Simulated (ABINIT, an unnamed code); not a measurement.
# A GW chain in ABINIT: Ga2O3 (C2/m), part 2 of 3

Aim: the G0W0 gap of Ga2O3 (C2/m) on PBE, step by step.

ABINIT 10.8.3; PBE and many-body steps on it, plane waves. Known limits of the many-body steps: not at the basis limit; no spin-orbit coupling; coarse k mesh.

So far. Step 2 (Ground state): The gap is indirect, with the least direct gap 0.02 eV higher.

### Step 3. Bands along the symmetry lines

Level of this step: DFT, PBE, plane waves, norm-conserving pseudopotentials (ABINIT).

The cheap functional maps the bands first; the places of the edges decide which points the dearer methods must see.

File run.abi:

```
acell 3*1.0 Angstrom
rprim 
  6.107000000000 -1.518550000000 0.000000000000
  6.107000000000 1.518550000000 0.000000000000
  -1.385988895900 0.000000000000 5.630008738000
ntypat 2
znucl 31 8
natom 10
typat 1 1 1 1 2 2 2 2 2 2
xred 
  0.090500000000 0.090500000000 0.794600000000
  0.909500000000 0.909500000000 0.205400000000
  0.658660000000 0.658660000000 0.314020000000
  0.341340000000 0.341340000000 0.685980000000
  0.164500000000 0.164500000000 0.109800000000
  0.835500000000 0.835500000000 0.890200000000
  0.173300000000 0.173300000000 0.563200000000
  0.826700000000 0.826700000000 0.436800000000
  0.495900000000 0.495900000000 0.256600000000
  0.504100000000 0.504100000000 0.743400000000
pp_dirpath "pseudos"
pseudos "Ga.upf, O.upf"
ecut 45
iscf -2
irdden 1
kptopt 0
nkpt 40
kpt 
  0.00000000 0.00000000 0.00000000
  -0.06659860 0.06659860 0.00000000
  -0.13319720 0.13319720 0.00000000
  -0.19979580 0.19979580 0.00000000
  -0.26639440 0.26639440 0.00000000
  -0.73360560 -0.26639440 0.00000000
  -0.67520420 -0.32479580 0.00000000
  -0.61680280 -0.38319720 0.00000000
  -0.55840140 -0.44159860 0.00000000
  -0.50000000 -0.50000000 0.00000000
  -0.37500000 -0.37500000 0.00000000
  -0.25000000 -0.25000000 0.00000000
  -0.12500000 -0.12500000 0.00000000
  0.00000000 0.00000000 0.00000000
  -0.12500000 -0.12500000 0.12500000
  -0.25000000 -0.25000000 0.25000000
  -0.37500000 -0.37500000 0.37500000
  -0.50000000 -0.50000000 0.50000000
  -0.56046527 -0.43953473 0.50000000
  -0.62093054 -0.37906946 0.50000000
  -0.68139580 -0.31860420 0.50000000
  -0.74186107 -0.25813893 0.50000000
  -0.25813893 0.25813893 0.50000000
  -0.19360420 0.19360420 0.50000000
  -0.12906946 0.12906946 0.50000000
  -0.06453473 0.06453473 0.50000000
  0.00000000 0.00000000 0.50000000
  0.00000000 0.00000000 0.37500000
  0.00000000 0.00000000 0.25000000
  0.00000000 0.00000000 0.12500000
  0.00000000 0.00000000 0.00000000
  -0.50000000 0.00000000 0.50000000
  -0.37500000 0.00000000 0.37500000
  -0.25000000 0.00000000 0.25000000
  -0.12500000 0.00000000 0.12500000
  0.00000000 0.00000000 0.00000000
  -0.12500000 0.00000000 0.00000000
  -0.25000000 0.00000000 0.00000000
  -0.37500000 0.00000000 0.00000000
  -0.50000000 0.00000000 0.00000000
istwfk *1
nband 67
nbdbuf 2
tolwfr 1e-08
nstep 40
prtwf 0
prtvol 0
indata_prefix "in"
outdata_prefix "out"
tmpdata_prefix "tmp"
```

Launch:

```bash
$ OMP_NUM_THREADS=1 mpirun -n 16 abinit run.abi > log
```

Numbers of over 12 decimals in the logs are rounded to 6 here.

The program printed:

```text
.Version 10.8.3 of ABINIT. v10.8.2 released Aug 2026.

 Symmetries : space group C2/m (# 12); Bravais mC (1-face-center monocl.)
[... echo of the input left out ...]
== DATASET  1 ==================================================================
-   mpi_nproc: 16, omp_nthreads: 1 (-1 if OMP is not activated)
-    --> not optimal distribution: autoparal keyword recommended in input file <--

--- !DatasetInfo
iteration_state: {dtset: 1, }
dimensions: {natom: 10, nkpt: 40, mband: 67, nsppol: 1, nspinor: 1, nspden: 1, mpw: 10196, }
cutoff_energies: {ecut:  45.0, pawecutdg:  -1.0, }
electrons: {nelect:   1.20000000E+02, charge:   0.00000000E+00, occopt:   1.00000000E+00, tsmear:   1.00000000E-02, }

 Real(R)+Recip(G) space primitive vectors, cartesian coordinates (Bohr,Bohr^-1):
 R(1)= 11.5405575 -2.8696436  0.0000000  G(1)=  0.0433255 -0.1742377  0.0106658
 R(2)= 11.5405575  2.8696436  0.0000000  G(2)=  0.0433255  0.1742377  0.0106658
 R(3)= -2.6191394  0.0000000 10.6391746  G(3)=  0.0000000  0.0000000  0.0939923
 Unit cell volume ucvol=  7.0468120E+02 bohr^3
 Angles (23,13,12)=  1.03413542E+02  1.03413542E+02  2.79276276E+01 degrees

 getcut: wavevector=  0.0000  0.0000  0.0000  ngfft=  72  72  72
         ecut(hartree)=     45.000   => boxcut(ratio)=   2.00517

--- Pseudopotential description ------------------------------------------------
- Ga Generated using ONCVPSP code by D. R. Hamann
- 31.00000  21.00000  171031                  znucl, zion, pspdat
12 -101130 2 -1 1902                          pspcod,pspxc,lmax,lloc,mmax
     nproj     2     2     2
  pspatm : epsatm=   21.85474337
         --- l  ekb(1:nproj) -->
             0    4.962806   -1.220223
             1   -5.679278   -1.350476
             2  -10.596651   -3.839775
 pspatm: atomic psp has been read  and splines computed

- O Generated using ONCVPSP code by D. R. Hamann
-  8.00000   6.00000  171031                  znucl, zion, pspdat
12 -101130 2 -1 936                           pspcod,pspxc,lmax,lloc,mmax
     nproj     2     2     1
  pspatm : epsatm=    6.17005460
         --- l  ekb(1:nproj) -->
[...]
2   -1.331955
 pspatm: atomic psp has been read  and splines computed

--------------------------------------------------------------------------------

================================================================================
 prteigrs : about to open file out_EIG
 Non-SCF case, kpt    1 (  0.00000  0.00000  0.00000), residuals and eigenvalues=
  4.17E-09  3.76E-09  4.24E-09  3.69E-09  7.45E-09  6.95E-09  4.06E-09  5.32E-09
  1.26E-09  1.68E-09  2.71E-09  3.92E-09  5.79E-09  4.53E-09  5.67E-09  3.56E-09
  2.16E-09  9.32E-09  9.03E-09  4.71E-09  1.71E-09  9.65E-09  7.51E-09  8.50E-09
[...]
-5.0183E+00 -5.0183E+00 -5.0142E+00 -5.0142E+00 -3.2068E+00 -3.2068E+00
 -3.2062E+00 -3.2062E+00 -3.2043E+00 -3.2043E+00 -3.2020E+00 -3.2020E+00
[...]
1.3388E-01  1.4225E-01  1.6159E-01  1.6322E-01  1.7259E-01  1.8497E-01
  3.9958E-01  4.3134E-01  4.5691E-01  4.6662E-01  4.8684E-01  5.0566E-01
  5.5801E-01

--- !ResultsGS
iteration_state: {dtset: 1, }
comment   : Summary of ground state results
lattice_vectors:
- [ 11.5405575,  -2.8696436,   0.0000000, ]
- [ 11.5405575,   2.8696436,   0.0000000, ]
- [ -2.6191394,   0.0000000,  10.6391746, ]
lattice_lengths: [  11.89199,   11.89199,   10.95682, ]
lattice_angles: [103.414, 103.414,  27.928, ] # degrees, (23, 13, 12)
lattice_volume:   7.0468120E+02
convergence: {deltae:  0.000E+00, res2:  0.000E+00, residm:  9.995E-09, diffor:  0.000E+00, }
etotal    :  -1.09292005E+03
entropy   :   0.00000000E+00
fermie    :   1.89645069E-01
cartesian_stress_tensor: null
pressure_GPa: null
xred      :
- [  9.0500E-02,   9.0500E-02,   7.9460E-01, Ga]
- [  9.0950E-01,   9.0950E-01,   2.0540E-01, Ga]
- [  6.5866E-01,   6.5866E-01,   3.1402E-01, Ga]
- [  3.4134E-01,   3.4134E-01,   6.8598E-01, Ga]
- [  1.6450E-01,   1.6450E-01,   1.0980E-01,  O]
- [  8.3550E-01,   8.3550E-01,   8.9020E-01,  O]
- [  1.7330E-01,   1.7330E-01,   5.6320E-01,  O]
- [  8.2670E-01,   8.2670E-01,   4.3680E-01,  O]
- [  4.9590E-01,   4.9590E-01,   2.5660E-01,  O]
- [  5.0410E-01,   5.0410E-01,   7.4340E-01,  O]
cartesian_forces: null
force_length_stats: {min: null, max: null, mean: null, }

 Integrated electronic density in atomic spheres:
 ------------------------------------------------
 Atom  Sphere_radius  Integrated_density
[...]
================================================================================

 ----iterations are completed or convergence reached----

 Mean square residual over all n,k,spin=   53.820E-10; max=  99.946E-10
 reduced coordinates (array xred) for   10 atoms
[...]
cartesian coordinates (angstrom) at end:
    1      0.00406022     0.000000     4.473605
    2     10.823951    -0.000000     1.156404
    3      7.609645     0.000000     1.767935
[...]
9      5.701278    -0.000000     1.444660
   10      5.126733     0.000000     4.185348
 length scales=  1.889726125908  1.889726125908  1.889726125908 bohr
              =  1.000000000000  1.000000000000  1.000000000000 angstroms
 prteigrs : about to open file out_EIG
 Eigenvalues (hartree) for nkpt=  40  k points:
 kpt#   1, nband= 67, wtk=  1.00000, kpt=  0.0000  0.0000  0.0000 (reduced coord)
[...]
kpt#   2, nband= 67, wtk=  1.00000, kpt= -0.0666  0.0666  0.0000 (reduced coord)
[...]
kpt#   3, nband= 67, wtk=  1.00000, kpt= -0.1332  0.1332  0.0000 (reduced coord)
[...]
kpt#  39, nband= 67, wtk=  1.00000, kpt= -0.3750  0.0000  0.0000 (reduced coord)
[...]
0.51327    0.51946    0.54682
 kpt#  40, nband= 67, wtk=  1.00000, kpt= -0.5000  0.0000  0.0000 (reduced coord)
[...]
0.05721    0.06539    0.07440    0.07518    0.11105    0.12030    0.13388    0.14225
   0.16159    0.16322    0.17259    0.18497    0.39958    0.43134    0.45691    0.46662
   0.48684    0.50566    0.55801

== END DATASET(S) ==============================================================
================================================================================

 -outvars: echo values of variables after computation  --------
            nband          67
             nkpt          40
          spgroup          12
 [... the other variables as echoed above ...]

 Calculation completed.
```

Numbers from this step:

* gap: 2.451 eV
* k of the valence top: -0.5605, -0.4395, 0.5
* k of the conduction bottom: 0, 0, 0
* least direct gap: 2.480 eV

The gap is 2.451 eV, −0.006 eV from the run before at this level.

The electronic bands at the labelled points (eV, zero at the top of the highest filled band):

```csv
point,band 57,band 58,band 59,band 60,band 61,band 62,band 63,band 64
Γ,-0.67,-0.48,-0.29,-0.03,2.45,5.74,6.77,6.80
C,-0.85,-0.76,-0.49,-0.13,5.84,6.51,7.01,7.17
jump to C2,-0.85,-0.76,-0.49,-0.13,5.84,6.51,7.01,7.17
Y2,-0.68,-0.68,-0.42,-0.17,4.60,4.85,5.88,6.63
Γ,-0.67,-0.48,-0.29,-0.03,2.45,5.74,6.77,6.80
M2,-0.65,-0.62,-0.60,-0.01,5.22,5.35,6.29,6.58
D,-1.14,-0.89,-0.87,-0.64,6.98,7.05,7.71,8.09
jump to D2,-1.14,-0.89,-0.87,-0.64,6.98,7.05,7.71,8.09
A,-0.65,-0.64,-0.51,-0.31,4.81,4.93,6.76,7.26
Γ,-0.67,-0.48,-0.29,-0.03,2.45,5.74,6.77,6.80
jump to L2,-1.12,-1.05,-0.74,-0.65,6.95,6.98,7.87,8.07
Γ,-0.67,-0.48,-0.29,-0.03,2.45,5.74,6.77,6.80
V2,-0.77,-0.73,-0.47,-0.13,5.71,6.57,7.27,7.53
```

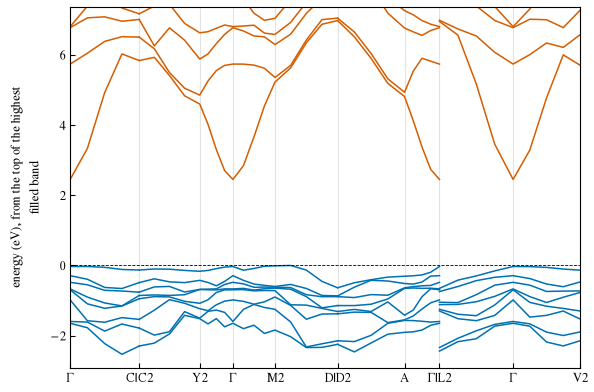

Electronic bands along the path; lines of filled and empty bands in two colours.

### Step 4. Empty states on the mesh, 4×4×2 mesh, 325 bands

The sums over transitions need many empty states on a uniform mesh; this step solves for them.

File run.abi:

```
acell 3*1.0 Angstrom
rprim 
  6.107000000000 -1.518550000000 0.000000000000
  6.107000000000 1.518550000000 0.000000000000
  -1.385988895900 0.000000000000 5.630008738000
ntypat 2
znucl 31 8
natom 10
typat 1 1 1 1 2 2 2 2 2 2
xred 
  0.090500000000 0.090500000000 0.794600000000
  0.909500000000 0.909500000000 0.205400000000
  0.658660000000 0.658660000000 0.314020000000
  0.341340000000 0.341340000000 0.685980000000
  0.164500000000 0.164500000000 0.109800000000
  0.835500000000 0.835500000000 0.890200000000
  0.173300000000 0.173300000000 0.563200000000
  0.826700000000 0.826700000000 0.436800000000
  0.495900000000 0.495900000000 0.256600000000
  0.504100000000 0.504100000000 0.743400000000
pp_dirpath "pseudos"
pseudos "Ga.upf, O.upf"
ecut 45
ngkpt 4 4 2
nshiftk 1
shiftk 0 0 0
kptopt 1
chksymbreak 0
iscf -2
irdden 1
istwfk *1
nband 325
nbdbuf 28
tolwfr 1e-09
nstep 60
prtvol 0
indata_prefix "in"
outdata_prefix "out"
tmpdata_prefix "tmp"
```

The program printed:

```text
.Version 10.8.3 of ABINIT. v10.8.2 released Aug 2026.

 Symmetries : space group C2/m (# 12); Bravais mC (1-face-center monocl.)
[... echo of the input left out ...]
== DATASET  1 ==================================================================
-   mpi_nproc: 16, omp_nthreads: 1 (-1 if OMP is not activated)
-    --> not optimal distribution: autoparal keyword recommended in input file <--

--- !DatasetInfo
iteration_state: {dtset: 1, }
dimensions: {natom: 10, nkpt: 14, mband: 325, nsppol: 1, nspinor: 1, nspden: 1, mpw: 10196, }
cutoff_energies: {ecut:  45.0, pawecutdg:  -1.0, }
electrons: {nelect:   1.20000000E+02, charge:   0.00000000E+00, occopt:   1.00000000E+00, tsmear:   1.00000000E-02, }

 Real(R)+Recip(G) space primitive vectors, cartesian coordinates (Bohr,Bohr^-1):
 R(1)= 11.5405575 -2.8696436  0.0000000  G(1)=  0.0433255 -0.1742377  0.0106658
 R(2)= 11.5405575  2.8696436  0.0000000  G(2)=  0.0433255  0.1742377  0.0106658
 R(3)= -2.6191394  0.0000000 10.6391746  G(3)=  0.0000000  0.0000000  0.0939923
 Unit cell volume ucvol=  7.0468120E+02 bohr^3
 Angles (23,13,12)=  1.03413542E+02  1.03413542E+02  2.79276276E+01 degrees

 getcut: wavevector=  0.0000  0.0000  0.0000  ngfft=  72  72  72
         ecut(hartree)=     45.000   => boxcut(ratio)=   2.00517

--- Pseudopotential description ------------------------------------------------
- Ga Generated using ONCVPSP code by D. R. Hamann
- 31.00000  21.00000  171031                  znucl, zion, pspdat
12 -101130 2 -1 1902                          pspcod,pspxc,lmax,lloc,mmax
     nproj     2     2     2
  pspatm : epsatm=   21.85474337
         --- l  ekb(1:nproj) -->
             0    4.962806   -1.220223
             1   -5.679278   -1.350476
             2  -10.596651   -3.839775
 pspatm: atomic psp has been read  and splines computed

- O Generated using ONCVPSP code by D. R. Hamann
-  8.00000   6.00000  171031                  znucl, zion, pspdat
12 -101130 2 -1 936                           pspcod,pspxc,lmax,lloc,mmax
     nproj     2     2     1
  pspatm : epsatm=    6.17005460
         --- l  ekb(1:nproj) -->
[...]
2   -1.331955
 pspatm: atomic psp has been read  and splines computed

--------------------------------------------------------------------------------

================================================================================
 prteigrs : about to open file out_EIG
 Non-SCF case, kpt    1 (  0.00000  0.00000  0.00000), residuals and eigenvalues=
  6.08E-10  6.10E-10  6.67E-10  5.37E-10  1.42E-10  1.22E-10  1.25E-10  1.30E-10
  1.08E-10  1.17E-10  1.15E-10  1.14E-10  1.26E-10  7.72E-11  1.38E-10  1.15E-10
  3.53E-10  4.71E-10  4.65E-10  5.32E-10  5.74E-10  5.32E-10  7.91E-11  8.82E-11
[...]
2.96E-04  4.30E-04  7.87E-04  6.95E-04  8.66E-04
 -5.0183E+00 -5.0183E+00 -5.0142E+00 -5.0142E+00 -3.2068E+00 -3.2068E+00
 -3.2062E+00 -3.2062E+00 -3.2043E+00 -3.2043E+00 -3.2020E+00 -3.2020E+00
 -3.2009E+00 -3.2009E+00 -3.2008E+00 -3.2008E+00 -5.0489E-01 -4.6265E-01
[...]
3.7148E+00  3.7405E+00  3.7483E+00  3.7545E+00  3.7550E+00  3.7601E+00
  3.7676E+00  3.7891E+00  3.8024E+00  3.8083E+00  3.8195E+00  3.8323E+00
  3.8524E+00
 prteigrs : prtvol=0 or 1, do not print more k-points.

--- !ResultsGS
iteration_state: {dtset: 1, }
comment   : Summary of ground state results
lattice_vectors:
- [ 11.5405575,  -2.8696436,   0.0000000, ]
- [ 11.5405575,   2.8696436,   0.0000000, ]
- [ -2.6191394,   0.0000000,  10.6391746, ]
lattice_lengths: [  11.89199,   11.89199,   10.95682, ]
lattice_angles: [103.414, 103.414,  27.928, ] # degrees, (23, 13, 12)
lattice_volume:   7.0468120E+02
convergence: {deltae:  0.000E+00, res2:  0.000E+00, residm:  9.992E-10, diffor:  0.000E+00, }
etotal    :  -1.09292005E+03
entropy   :   0.00000000E+00
fermie    :   1.89645069E-01
cartesian_stress_tensor: null
pressure_GPa: null
xred      :
- [  9.0500E-02,   9.0500E-02,   7.9460E-01, Ga]
- [  9.0950E-01,   9.0950E-01,   2.0540E-01, Ga]
- [  6.5866E-01,   6.5866E-01,   3.1402E-01, Ga]
- [  3.4134E-01,   3.4134E-01,   6.8598E-01, Ga]
- [  1.6450E-01,   1.6450E-01,   1.0980E-01,  O]
- [  8.3550E-01,   8.3550E-01,   8.9020E-01,  O]
- [  1.7330E-01,   1.7330E-01,   5.6320E-01,  O]
- [  8.2670E-01,   8.2670E-01,   4.3680E-01,  O]
- [  4.9590E-01,   4.9590E-01,   2.5660E-01,  O]
- [  5.0410E-01,   5.0410E-01,   7.4340E-01,  O]
cartesian_forces: null
force_length_stats: {min: null, max: null, mean: null, }

 Integrated electronic density in atomic spheres:
 ------------------------------------------------
 Atom  Sphere_radius  Integrated_density
[...]
================================================================================

 ----iterations are completed or convergence reached----

 Mean square residual over all n,k,spin=   38.363E-11; max=  99.924E-11
 reduced coordinates (array xred) for   10 atoms
[...]
0.495900000000      0.495900000000      0.256600000000
       0.504100000000      0.504100000000      0.743400000000

 cartesian coordinates (angstrom) at end:
    1      0.00406022     0.000000     4.473605
    2     10.823951    -0.000000     1.156404
    3      7.609645     0.000000     1.767935
[...]
9      5.701278    -0.000000     1.444660
   10      5.126733     0.000000     4.185348
 length scales=  1.889726125908  1.889726125908  1.889726125908 bohr
              =  1.000000000000  1.000000000000  1.000000000000 angstroms
 prteigrs : about to open file out_EIG
 Eigenvalues (hartree) for nkpt=  14  k points:
 kpt#   1, nband=325, wtk=  0.03125, kpt=  0.0000  0.0000  0.0000 (reduced coord)
[...]
3.62405    3.63160    3.64876    3.67827    3.68071    3.68552    3.70481    3.71121
   3.71475    3.74046    3.74829    3.75452    3.75504    3.76005    3.76758    3.78910
   3.80240    3.80835    3.81947    3.83233    3.85243
 prteigrs : prtvol=0 or 1, do not print more k-points.

== END DATASET(S) ==============================================================
================================================================================

 -outvars: echo values of variables after computation  --------
            nband         325
             nkpt          14
          spgroup          12
 [... the other variables as echoed above ...]

 Calculation completed.
```

This step gave:

* gap: 2.462 eV
* k of the valence top: 0.5, 0.5, 0.5
* k of the conduction bottom: 0, 0, 0
* least direct gap: 2.480 eV
* k points computed: 14
* lowest point of the top converged band, above the valence top: 91.3018 eV

On this mesh the gap is 2.462 eV.

(Continued in part 3 of 3.)

[Paths, hosts, dates, memory and timing lines, banners, echoed tables and standing remarks are left out of the program output.]

[Logs are printed without paths, hosts, clocks, repeated set-up lines and the standing remarks that a program may print on its own settings, such as how far it seeks lower states.]

[Runs of the session that timed out or met a known fault of the program may be left out.]

[Hosts, paths, dates, database ids (printed as entryN), source tags and the programs' standing remarks are cut or masked in the printed files.]

[G0W0 gaps are taken among the corrected bands and points alone; a level outside them can change the order at an edge.]

[Where the unnamed code stands beside ABINIT at settings called matched, ABINIT's density can come from a denser mesh and the files from another edition; pairs whose starting gaps differed by over 0.03 eV were left out, so agreement reads better than it is.]
